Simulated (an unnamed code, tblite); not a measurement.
# CrCl tetracyanoporphyrin (C₂₄H₈ClCrN₈): spin-state energies by level

Is the quartet the ground state of CrCl tetracyanoporphyrin (C₂₄H₈ClCrN₈)? Other spin states are computed and compared level by level.

Computed with the unnamed code, Gaussian basis. Level: as each input shows.

Plan: doublet, relaxed (GFN1-xTB, GFN2-xTB, PBE0-D4/def2-SVP, PBE-D4/def2-SVP, r2SCAN-D4/def2-SVP, HF/def2-SVP, B3LYP-D4/def2-SVP, BLYP-D4/def2-SVP, PBE+5HF/def2-SVP, PBE+10HF/def2-SVP, PBE+15HF/def2-SVP, PBE+35HF/def2-SVP, PBE+50HF/def2-SVP, HF/6-31G, B3LYP-D4/6-31G); the quartet's energies come from earlier runs.

## 1. The geometry

The quartet was relaxed beforehand with PBE-D4/def2-SVP.

42 atoms, charge 0, spin multiplicity 4.

Atoms are counted from 1 here; the program's logs count them from 0.

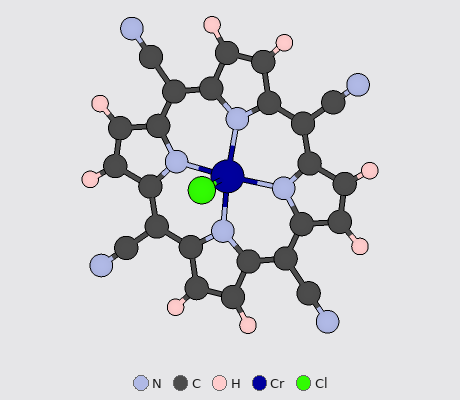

The structure; nitrogen light blue, carbon dark grey, hydrogen pink, chromium blue, chlorine green.

Formally the metal is d3. No spin-orbit coupling is included.

## 2. Relaxing the doublet

in.yaml reads:

```yaml
crystal:
  periodic: [false, false, false]
  atoms:
    - {symbol: N, position_ang: [3.345080, 5.048846, -0.043426]}
    - {symbol: C, position_ang: [2.696037, 4.070162, -0.048322]}
    - {symbol: C, position_ang: [1.904665, 2.876353, -0.059716]}
    - {symbol: C, position_ang: [2.589780, 1.644175, -0.064997]}
    - {symbol: C, position_ang: [4.028828, 1.517355, -0.065252]}
    - {symbol: C, position_ang: [4.301253, 0.173749, -0.064550]}
    - {symbol: C, position_ang: [3.025249, -0.503565, -0.063824]}
    - {symbol: N, position_ang: [1.986809, 0.403895, -0.076113]}
    - {symbol: C, position_ang: [2.874169, -1.905277, -0.056904]}
    - {symbol: C, position_ang: [4.068029, -2.696563, -0.044637]}
    - {symbol: N, position_ang: [5.047000, -3.345167, -0.039009]}
    - {symbol: C, position_ang: [1.641982, -2.590380, -0.062031]}
    - {symbol: C, position_ang: [1.515170, -4.029426, -0.060970]}
    - {symbol: C, position_ang: [0.171567, -4.301863, -0.059982]}
    - {symbol: C, position_ang: [-0.505755, -3.025860, -0.060567]}
    - {symbol: N, position_ang: [0.401704, -1.987428, -0.073837]}
    - {symbol: C, position_ang: [-1.907474, -2.874788, -0.054033]}
    - {symbol: C, position_ang: [-2.698779, -4.068615, -0.040124]}
    - {symbol: N, position_ang: [-3.347532, -5.047477, -0.033042]}
    - {symbol: C, position_ang: [-2.592591, -1.642622, -0.061510]}
    - {symbol: C, position_ang: [-4.031640, -1.515800, -0.061972]}
    - {symbol: C, position_ang: [-4.304055, -0.172190, -0.064129]}
    - {symbol: C, position_ang: [-3.028038, 0.505117, -0.064738]}
    - {symbol: N, position_ang: [-1.989614, -0.402374, -0.075145]}
    - {symbol: C, position_ang: [-2.876963, 1.906844, -0.060475]}
    - {symbol: C, position_ang: [-4.070790, 2.698199, -0.050025]}
    - {symbol: N, position_ang: [-5.049563, 3.347112, -0.046018]}
    - {symbol: C, position_ang: [-1.644791, 2.591964, -0.066776]}
    - {symbol: C, position_ang: [-1.517962, 4.031020, -0.068281]}
    - {symbol: C, position_ang: [-0.174351, 4.303428, -0.067821]}
    - {symbol: C, position_ang: [0.502948, 3.027418, -0.066191]}
    - {symbol: N, position_ang: [-0.404517, 1.988982, -0.077524]}
    - {symbol: H, position_ang: [4.731065, 2.358518, -0.067315]}
    - {symbol: H, position_ang: [5.275663, -0.327468, -0.065867]}
    - {symbol: H, position_ang: [2.356351, -4.731649, -0.062341]}
    - {symbol: H, position_ang: [-0.329637, -5.276282, -0.060402]}
    - {symbol: H, position_ang: [-4.733882, -2.356967, -0.062252]}
    - {symbol: H, position_ang: [-5.278463, 0.329031, -0.066548]}
    - {symbol: H, position_ang: [-2.359110, 4.733276, -0.070832]}
    - {symbol: H, position_ang: [0.326886, 5.277832, -0.069931]}
    - {symbol: Cr, position_ang: [-0.001391, 0.000979, 0.147679]}
    - {symbol: Cl, position_ang: [-0.001234, 0.003309, 2.331550]}
basis:
  gaussian: {orbitals: def2-SVP, fitting: {mean_field: def2-universal-jkfit}}
magnetization: {spin_polarized: true, initial_magnetization: 1}
hamiltonian: {xc: pbe, dispersion: d4}
scf: {lower_state_search: "off"}
output: {orbitals: {seedname: orbitals}}
relax: {f_tol: 0.03, max_steps: 70}
```

Launch:

```console
> dft run in.yaml --threads 2 --pin off --events-out ev --progress --plain --max-ram 20480MiB --backend cuda --devices 0, --max-vram 18GiB
```

Standard output, cut to the lines that bear on the results:

```text
Functional definition: PBE
  name "PBE"
  cite "Perdew, Burke & Ernzerhof, Phys. Rev. Lett. 77, 3865 (1996) doi:10.1103/PhysRevLett.77.3865"
  parent pbe
[...]
2952 factors; integrals over basis functions are off by at most 1.8e-1 eV
[...]
mean field -77794.31345092 eV, -2858.8882884417 hartree, gradient 3.1e-6 eV, S^2 1.762906; 0 other end points of the search recorded, 0 dependent functions left out
[...]
reference -77794.31353436 eV, -2858.8882915081 hartree; 125, 124 occupied and 412, 413 virtual orbitals, 2952 factors
relax step   1: F+E_penalty+E_count = -77796.80235925 eV  Δ(F+E_penalty+E_count) = +0.000e0 eV  max|allowed force component| = 2.610e-1 eV/Å  Δτ_max = 0.0000 Å  (108 SCF iters, accepted)
[...]
relax step   3: F+E_penalty+E_count = -77796.81087974 eV  Δ(F+E_penalty+E_count) = -1.587e-3 eV  max|allowed force component| = 4.648e-2 eV/Å  Δτ_max = 0.0139 Å  (45 SCF iters, accepted)
[...]
relax step   5: F+E_penalty+E_count = -77796.81142639 eV  Δ(F+E_penalty+E_count) = -1.140e-4 eV  max|allowed force component| = 5.569e-3 eV/Å  Δτ_max = 0.0068 Å  (35 SCF iters, accepted)
[...]
relax step   7: F+E_penalty+E_count = -77796.81219530 eV  Δ(F+E_penalty+E_count) = -3.897e-4 eV  max|allowed force component| = 4.133e-2 eV/Å  Δτ_max = 0.0542 Å  (40 SCF iters, accepted)
[...]
Atom 27 at    -1.641881     2.585958    -0.007297 Å, force    -0.000110    -0.004391     0.003474 eV/Å
Atom 28 at    -1.516397     4.022951    -0.038221 Å, force     0.017213     0.007512    -0.003178 eV/Å
Atom 29 at    -0.173880     4.295106    -0.112019 Å, force    -0.020146     0.002754     0.006076 eV/Å
Atom 30 at     0.503695     3.021920    -0.112184 Å, force     0.001267    -0.009225    -0.004209 eV/Å
Atom 31 at    -0.401601     1.977989    -0.059601 Å, force     0.002806     0.001648    -0.000465 eV/Å
Atom 32 at     4.722900     2.355202    -0.154699 Å, force    -0.002984    -0.009306     0.000478 eV/Å
Atom 33 at     5.266738    -0.330757    -0.010203 Å, force    -0.003608     0.006494    -0.000343 eV/Å
Atom 34 at     2.355935    -4.721985    -0.006328 Å, force    -0.007434     0.000806    -0.000358 eV/Å
Atom 35 at    -0.329853    -5.267424    -0.147786 Å, force     0.007423     0.006354     0.000453 eV/Å
Atom 36 at    -4.725641    -2.353779    -0.150134 Å, force     0.003018     0.009353     0.000477 eV/Å
Atom 37 at    -5.269473     0.332443    -0.010511 Å, force     0.003648    -0.006525    -0.000343 eV/Å
Atom 38 at    -2.358680     4.723651    -0.015627 Å, force     0.007386    -0.000745    -0.000328 eV/Å
Atom 39 at     0.327097     5.268851    -0.158297 Å, force    -0.007481    -0.006467     0.000508 eV/Å
Atom 40 at    -0.001368     0.001033     0.178166 Å, force     0.000009    -0.000111     0.011072 eV/Å
Atom 41 at    -0.001434     0.003028     2.343394 Å, force     0.000053     0.000037    -0.014548 eV/Å
Dipole moment:     0.000099    -0.000317    -0.373011 e Å
Checks for a lower state left out: stability, starts, cluster_reference, orbital_swaps, neighbouring_geometries, increment
```

Wall time 80 s (1 × H100 (card shared with other runs) with 2 threads of AMD EPYC 7R13, shared host).

The steps of the relaxation:

| step | energy from step 1 (eV) | largest force component (eV/Å) |
| --- | --- | --- |
| 1 | 0.0000 | 0.2610 |
| 2 | -0.0069 | 0.1323 |
| 3 | -0.0085 | 0.0465 |
| 4 | -0.0090 | 0.0143 |
| 5 | -0.0091 | 0.0056 |
| 6 | -0.0094 | 0.0317 |
| 7 | -0.0098 | 0.0413 |
| 8 | -0.0102 | 0.0352 |
| 9 | -0.0104 | 0.0201 |

The force was under the threshold of 0.03 eV/Å already at step 4, but the program went on to step 9.

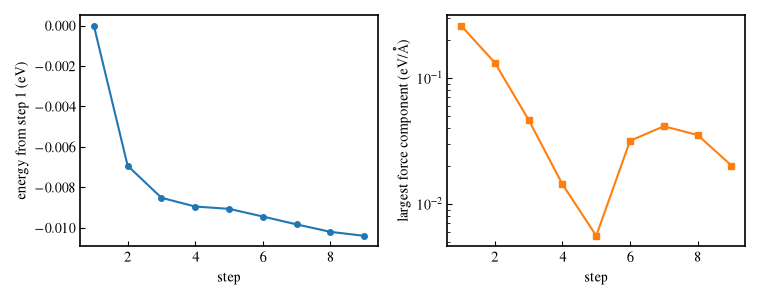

Energy and force, step by step.

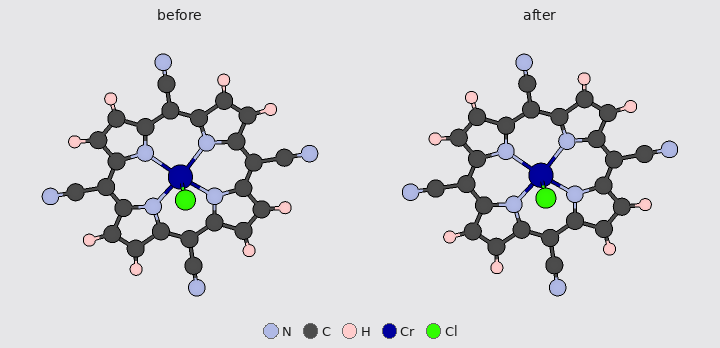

Before and after, at one scale.

Close pairs (by a distance rule), those that changed most:

| bond | before (Å) | after (Å) | change (Å) |
| --- | --- | --- | --- |
| Cr41–Cl42 | 2.184 | 2.165 | -0.019 |
| N32–Cr41 | 2.041 | 2.031 | -0.010 |
| N16–Cr41 | 2.041 | 2.031 | -0.010 |
| N24–Cr41 | 2.041 | 2.031 | -0.010 |
| N8–Cr41 | 2.041 | 2.031 | -0.010 |
| C31–N32 | 1.379 | 1.383 | +0.004 |
| C15–N16 | 1.379 | 1.383 | +0.004 |
| C20–N24 | 1.379 | 1.383 | +0.004 |

## 3. Doublet, first pass, PBE-D4/def2-SVP

start.molden holds the orbitals of an earlier run on this state, given as this run's starting guess.

in.yaml reads:

```yaml
crystal:
  periodic: [false, false, false]
  atoms:
    - {symbol: N, position_ang: [3.342618, 5.046028, -0.246941]}
    - {symbol: C, position_ang: [2.694449, 4.067714, -0.200068]}
    - {symbol: C, position_ang: [1.903495, 2.874426, -0.144618]}
    - {symbol: C, position_ang: [2.584593, 1.642666, -0.110558]}
    - {symbol: C, position_ang: [4.021140, 1.514537, -0.108768]}
    - {symbol: C, position_ang: [4.293322, 0.172064, -0.034054]}
    - {symbol: C, position_ang: [3.018659, -0.503187, -0.004193]}
    - {symbol: N, position_ang: [1.975689, 0.402296, -0.057989]}
    - {symbol: C, position_ang: [2.870957, -1.903006, 0.042224]}
    - {symbol: C, position_ang: [4.063614, -2.693547, 0.106228]}
    - {symbol: N, position_ang: [5.041594, -3.342071, 0.156690]}
    - {symbol: C, position_ang: [1.639165, -2.584266, -0.002354]}
    - {symbol: C, position_ang: [1.513663, -4.021316, -0.030333]}
    - {symbol: C, position_ang: [0.171139, -4.293596, -0.103526]}
    - {symbol: C, position_ang: [-0.506420, -3.020402, -0.106286]}
    - {symbol: N, position_ang: [0.398890, -1.976384, -0.055836]}
    - {symbol: C, position_ang: [-1.906219, -2.872979, -0.139088]}
    - {symbol: C, position_ang: [-2.697186, -4.066363, -0.192276]}
    - {symbol: N, position_ang: [-3.345628, -5.044579, -0.237446]}
    - {symbol: C, position_ang: [-2.587330, -1.641160, -0.107428]}
    - {symbol: C, position_ang: [-4.023878, -1.513029, -0.105789]}
    - {symbol: C, position_ang: [-4.296058, -0.170419, -0.033515]}
    - {symbol: C, position_ang: [-3.021395, 0.504888, -0.004980]}
    - {symbol: N, position_ang: [-1.978427, -0.400693, -0.057193]}
    - {symbol: C, position_ang: [-2.873671, 1.904794, 0.038768]}
    - {symbol: C, position_ang: [-4.066329, 2.695444, 0.101462]}
    - {symbol: N, position_ang: [-5.044501, 3.343755, 0.151016]}
    - {symbol: C, position_ang: [-1.641881, 2.585958, -0.007297]}
    - {symbol: C, position_ang: [-1.516397, 4.022951, -0.038221]}
    - {symbol: C, position_ang: [-0.173880, 4.295106, -0.112019]}
    - {symbol: C, position_ang: [0.503695, 3.021920, -0.112184]}
    - {symbol: N, position_ang: [-0.401601, 1.977989, -0.059601]}
    - {symbol: H, position_ang: [4.722900, 2.355202, -0.154699]}
    - {symbol: H, position_ang: [5.266738, -0.330757, -0.010203]}
    - {symbol: H, position_ang: [2.355935, -4.721985, -0.006328]}
    - {symbol: H, position_ang: [-0.329853, -5.267424, -0.147786]}
    - {symbol: H, position_ang: [-4.725641, -2.353779, -0.150134]}
    - {symbol: H, position_ang: [-5.269473, 0.332443, -0.010511]}
    - {symbol: H, position_ang: [-2.358680, 4.723651, -0.015627]}
    - {symbol: H, position_ang: [0.327097, 5.268851, -0.158297]}
    - {symbol: Cr, position_ang: [-0.001368, 0.001033, 0.178166]}
    - {symbol: Cl, position_ang: [-0.001434, 0.003028, 2.343394]}
basis:
  gaussian: {orbitals: def2-SVP, fitting: {mean_field: def2-universal-jkfit}, initial_orbitals: start.molden}
magnetization: {spin_polarized: true, initial_magnetization: 1}
hamiltonian: {xc: pbe, dispersion: d4}
output: {orbitals: {seedname: orbitals}}
```

Launched as before.

Standard output, cut to the lines that bear on the results:

```text
Functional definition: PBE
  name "PBE"
  cite "Perdew, Burke & Ernzerhof, Phys. Rev. Lett. 77, 3865 (1996) doi:10.1103/PhysRevLett.77.3865"
  parent pbe
[...]
2952 factors; integrals over basis functions are off by at most 1.8e-1 eV
[...]
mean field -77794.31940879 eV, -2858.8885073894 hartree, gradient 4.5e-6 eV, S^2 1.762677; 9 other end points of the search recorded, 0 dependent functions left out
reference -77794.31949232 eV, -2858.8885104593 hartree; 125, 124 occupied and 412, 413 virtual orbitals, 2952 factors
Total energy: -77796.81284340 eV, -2858.9801394211 hartree
```

It took 51 s on 1 × H100 (card shared with other runs) with 2 threads of AMD EPYC 7R13, shared host; peak host memory 1.7 GiB.

HOMO -5.33 eV, LUMO -4.91 eV (over both spins); ⟨S²⟩ 1.763 (pure: 0.75). Doubts: spin contamination.

## 4. Doublet, GFN1-xTB

Tight binding, by tblite at 300 K electronic temperature and without a spin-polarisation term:

```python
tblite.interface.Calculator('GFN1-xTB', numbers, positions, charge=0, uhf=1).singlepoint()
```

Energy -2356.4909 eV.

## 5. Doublet, GFN2-xTB

Tight binding, by tblite at 300 K electronic temperature and without a spin-polarisation term:

```python
tblite.interface.Calculator('GFN2-xTB', numbers, positions, charge=0, uhf=1).singlepoint()
```

Energy -2324.6251 eV.

## 6. Doublet, PBE0-D4/def2-SVP

Changes to in.yaml since step 3:

```diff
@@ -48,3 +48,4 @@
 magnetization: {spin_polarized: true, initial_magnetization: 1}
-hamiltonian: {xc: pbe, dispersion: d4}
+hamiltonian: {xc: pbe0, dispersion: d4}
+scf: {omitted_lower_state_checks: [starts]}
 output: {orbitals: {seedname: orbitals}}
```

Launched as before.

Standard output, cut to the lines that bear on the results:

```text
Functional definition: PBE0
  name "PBE0"
  cite "Adamo & Barone, J. Chem. Phys. 110, 6158 (1999) doi:10.1063/1.478522"
  cite "Perdew, Burke & Ernzerhof, Phys. Rev. Lett. 77, 3865 (1996) doi:10.1103/PhysRevLett.77.3865"
  parent pbe
[...]
2952 factors; integrals over basis functions are off by at most 1.8e-1 eV
[...]
mean field -77795.72922036 eV, -2858.9403170091 hartree, gradient 6.0e-6 eV, S^2 1.736004; 0 other end points of the search recorded, 0 dependent functions left out
reference -77795.72928311 eV, -2858.9403193150 hartree; 125, 124 occupied and 412, 413 virtual orbitals, 2952 factors
Total energy: -77797.91613945 eV, -2859.0206848032 hartree
Checks for a lower state left out: starts
```

It took 22 s on 1 × H100 (card shared with other runs) with 2 threads of AMD EPYC 7R13, shared host.

Report: HOMO -7.14 eV, LUMO -4.27 eV (over both spins); ⟨S²⟩ 1.736 (pure: 0.75). Doubts: spin contamination.

## 7. Doublet, PBE-D4/def2-SVP

Changes to in.yaml since step 6:

```diff
@@ -48,3 +48,3 @@
 magnetization: {spin_polarized: true, initial_magnetization: 1}
-hamiltonian: {xc: pbe0, dispersion: d4}
+hamiltonian: {xc: pbe, dispersion: d4}
 scf: {omitted_lower_state_checks: [starts]}
```

Same command.

Standard output:

```text
Functional definition: PBE
  name "PBE"
  cite "Perdew, Burke & Ernzerhof, Phys. Rev. Lett. 77, 3865 (1996) doi:10.1103/PhysRevLett.77.3865"
  parent pbe
  parameter kappa = 0.804
  parameter beta = 0.06672455060314922
  exchange = pbe_x(kappa = kappa, mu = beta*pi^2/3)
  correlation = pbe_c(beta = beta)
these checks for a lower state are left out or cut short: starts
2952 factors; integrals over basis functions are off by at most 1.8e-1 eV
mean field evaluation 1: about -77793.6506 eV, gradient 1.1e1 eV
mean field evaluation 2: about -77794.3072 eV, gradient 7.4e-1 eV
mean field evaluation 4: about -77794.3479 eV, gradient 1.6e-1 eV
mean field evaluation 8: about -77794.3153 eV, gradient 1.2e-1 eV
mean field evaluation 16: about -77794.3194 eV, gradient 1.1e-4 eV
mean field -77794.31940879 eV, -2858.8885073894 hartree, gradient 5.9e-6 eV, S^2 1.762677; 0 other end points of the search recorded, 0 dependent functions left out
reference -77794.31949232 eV, -2858.8885104593 hartree; 125, 124 occupied and 412, 413 virtual orbitals, 2952 factors
Total energy: -77796.81284340 eV, -2858.9801394211 hartree
Checks for a lower state left out: starts
```

It took 14 s on 1 × H100 (card shared with other runs) with 2 threads of AMD EPYC 7R13, shared host.

Report: HOMO -5.33 eV, LUMO -4.91 eV (over both spins); ⟨S²⟩ 1.763 (pure: 0.75). Doubts: spin contamination.

## 8. Doublet, r2SCAN-D4/def2-SVP

Changes to in.yaml since step 7:

```diff
@@ -48,3 +48,3 @@
 magnetization: {spin_polarized: true, initial_magnetization: 1}
-hamiltonian: {xc: pbe, dispersion: d4}
+hamiltonian: {xc: r2scan, dispersion: d4}
 scf: {omitted_lower_state_checks: [starts]}
```

The command is unchanged.

Standard output, cut to the lines that bear on the results:

```text
Functional definition: r2SCAN
  name "r2SCAN"
  cite "Furness, Kaplan, Ning, Perdew & Sun, J. Phys. Chem. Lett. 11, 8208 (2020) doi:10.1021/acs.jpclett.0c02405"
  cite "Furness, Kaplan, Ning, Perdew & Sun, J. Phys. Chem. Lett. 11, 9248 (2020) doi:10.1021/acs.jpclett.0c03077"
  parent r2scan
[...]
2952 factors; integrals over basis functions are off by at most 1.8e-1 eV
[...]
mean field -77827.15631848 eV, -2860.0952415630 hartree, gradient 3.0e-6 eV, S^2 1.770957; 0 other end points of the search recorded, 0 dependent functions left out
reference -77827.15634631 eV, -2860.0952425855 hartree; 125, 124 occupied and 412, 413 virtual orbitals, 2952 factors
Total energy: -77827.91433009 eV, -2860.1230979757 hartree
Checks for a lower state left out: starts
```

Run time: 20 s. Hardware: 1 × H100 (card shared with other runs) with 2 threads of AMD EPYC 7R13, shared host.

From the report: HOMO -5.74 eV, LUMO -4.87 eV (over both spins); ⟨S²⟩ 1.771 (pure: 0.75). Doubts: spin contamination.

## 9. Doublet, HF/def2-SVP

Changes to in.yaml since step 8:

```diff
@@ -48,3 +48,3 @@
 magnetization: {spin_polarized: true, initial_magnetization: 1}
-hamiltonian: {xc: r2scan, dispersion: d4}
+hamiltonian: {xc: hf}
 scf: {omitted_lower_state_checks: [starts]}
```

The command is unchanged.

Standard output:

```text
Functional definition: HF
  name "HF"
  cite "Fock, Z. Phys. 61, 126 (1930) doi:10.1007/BF01340294"
  parent pbe
  exchange = exact_x
  correlation = 0
these checks for a lower state are left out or cut short: starts
2952 factors; integrals over basis functions are off by at most 1.8e-1 eV
mean field evaluation 1: about -77563.2304 eV, gradient 3.4e1 eV
mean field evaluation 2: about -77568.1576 eV, gradient 3.8e0 eV
mean field evaluation 4: about -77568.7754 eV, gradient 1.5e0 eV
mean field evaluation 8: about -77569.6065 eV, gradient 5.2e-1 eV
mean field evaluation 16: about -77569.6330 eV, gradient 1.8e-3 eV
mean field -77569.63299953 eV, -2850.6314341469 hartree, gradient 7.1e-6 eV, S^2 4.338729; 0 other end points of the search recorded, 0 dependent functions left out
reference -77569.63299953 eV, -2850.6314341469 hartree; 125, 124 occupied and 412, 413 virtual orbitals, 2952 factors
Total energy: -77569.63299953 eV, -2850.6314341469 hartree
Checks for a lower state left out: starts
```

Wall time 21 s (1 × H100 (card shared with other runs) with 2 threads of AMD EPYC 7R13, shared host).

Report: HOMO -8.75 eV, LUMO -0.61 eV (over both spins); ⟨S²⟩ 4.339 (pure: 0.75). Doubts: spin contamination.

## 10. Doublet, B3LYP-D4/def2-SVP

Changes to in.yaml since step 9:

```diff
@@ -48,3 +48,3 @@
 magnetization: {spin_polarized: true, initial_magnetization: 1}
-hamiltonian: {xc: hf}
+hamiltonian: {xc: {name: B3LYP}, dispersion: d4}
 scf: {omitted_lower_state_checks: [starts]}
```

The command is unchanged.

Standard output, cut to the lines that bear on the results:

```text
Functional definition: B3LYP
  name "B3LYP"
  cite "Stephens, Devlin, Chabalowski & Frisch, J. Phys. Chem. 98, 11623 (1994) doi:10.1021/j100096a001"
  cite "Becke, Phys. Rev. A 38, 3098 (1988) doi:10.1103/PhysRevA.38.3098"
  cite "Lee, Yang & Parr, Phys. Rev. B 37, 785 (1988) doi:10.1103/PhysRevB.37.785"
  cite "Vosko, Wilk & Nusair, Can. J. Phys. 58, 1200 (1980) doi:10.1139/p80-159"
[...]
2952 factors; integrals over basis functions are off by at most 1.8e-1 eV
[...]
mean field -77848.36442035 eV, -2860.8746249311 hartree, gradient 5.9e-6 eV, S^2 1.710724; 0 other end points of the search recorded, 0 dependent functions left out
reference -77848.36496241 eV, -2860.8746448514 hartree; 125, 124 occupied and 412, 413 virtual orbitals, 2952 factors
Total energy: -77852.28058007 eV, -2861.0185411463 hartree
Checks for a lower state left out: starts
```

Run time: 24 s. Hardware: 1 × H100 (card shared with other runs) with 2 threads of AMD EPYC 7R13, shared host.

Report: HOMO -6.90 eV, LUMO -4.25 eV (over both spins); ⟨S²⟩ 1.711 (pure: 0.75). Doubts: spin contamination.

## 11. Doublet, BLYP-D4/def2-SVP

Changes to in.yaml since step 10:

```diff
@@ -48,3 +48,3 @@
 magnetization: {spin_polarized: true, initial_magnetization: 1}
-hamiltonian: {xc: {name: B3LYP}, dispersion: d4}
+hamiltonian: {xc: {name: BLYP}, dispersion: d4}
 scf: {omitted_lower_state_checks: [starts]}
```

The command is unchanged.

Standard output, cut to the lines that bear on the results:

```text
Functional definition: BLYP
  name "BLYP"
  cite "Becke, Phys. Rev. A 38, 3098 (1988) doi:10.1103/PhysRevA.38.3098"
  cite "Lee, Yang & Parr, Phys. Rev. B 37, 785 (1988) doi:10.1103/PhysRevB.37.785"
[...]
2952 factors; integrals over basis functions are off by at most 1.8e-1 eV
[...]
mean field -77837.96696372 eV, -2860.4925254477 hartree, gradient 4.7e-6 eV, S^2 1.760850; 0 other end points of the search recorded, 0 dependent functions left out
reference -77837.96767438 eV, -2860.4925515639 hartree; 125, 124 occupied and 412, 413 virtual orbitals, 2952 factors
Total energy: -77843.15805848 eV, -2860.6832946614 hartree
Checks for a lower state left out: starts
```

It took 18 s on 1 × H100 (card shared with other runs) with 2 threads of AMD EPYC 7R13, shared host.

From the report: HOMO -5.10 eV, LUMO -4.65 eV (over both spins); ⟨S²⟩ 1.761 (pure: 0.75). Doubts: spin contamination.

[end of part 1 of 2]
